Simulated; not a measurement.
# Ca₃Mn₂O₇: which moments are parallel?

Ca₃Mn₂O₇ (space group Cmc2₁, No. 36). Collinear spins, PBEsol+U. Red arrows stand for moments up, blue ones for moments down; the arrows' direction in space is only a way to draw them. Other atoms are drawn small. Thin lines mark a cell that repeats in the calculation.

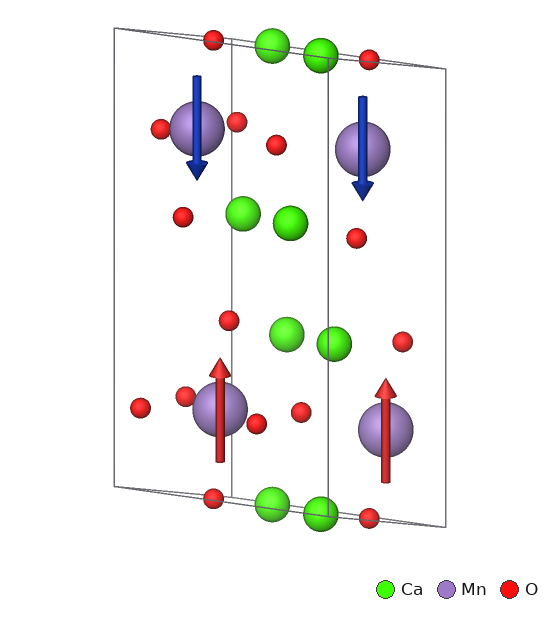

The Mn atoms carry 2.59 μB each, as the program attributes them to the atoms. Counted once each, as many moments point up as down, so the order is antiferromagnetic. Seen from any one Mn atom, all four Mn at 3.70 Å are parallel; the one Mn at 3.81 Å is antiparallel; all four Mn at 5.23 Å are parallel. Whether this order is the lowest in energy takes runs of other orders to tell.

The run (SCF, PBEsol+U, spin-polarised, Ca3Mn2O7, 24 atoms, k-mesh 6×6×6, cutoff 420 eV) took 9.6 s on 1 × NVIDIA GB200 (shared by up to 2 runs) with 32 threads of Arm Neoverse V2, shared host.
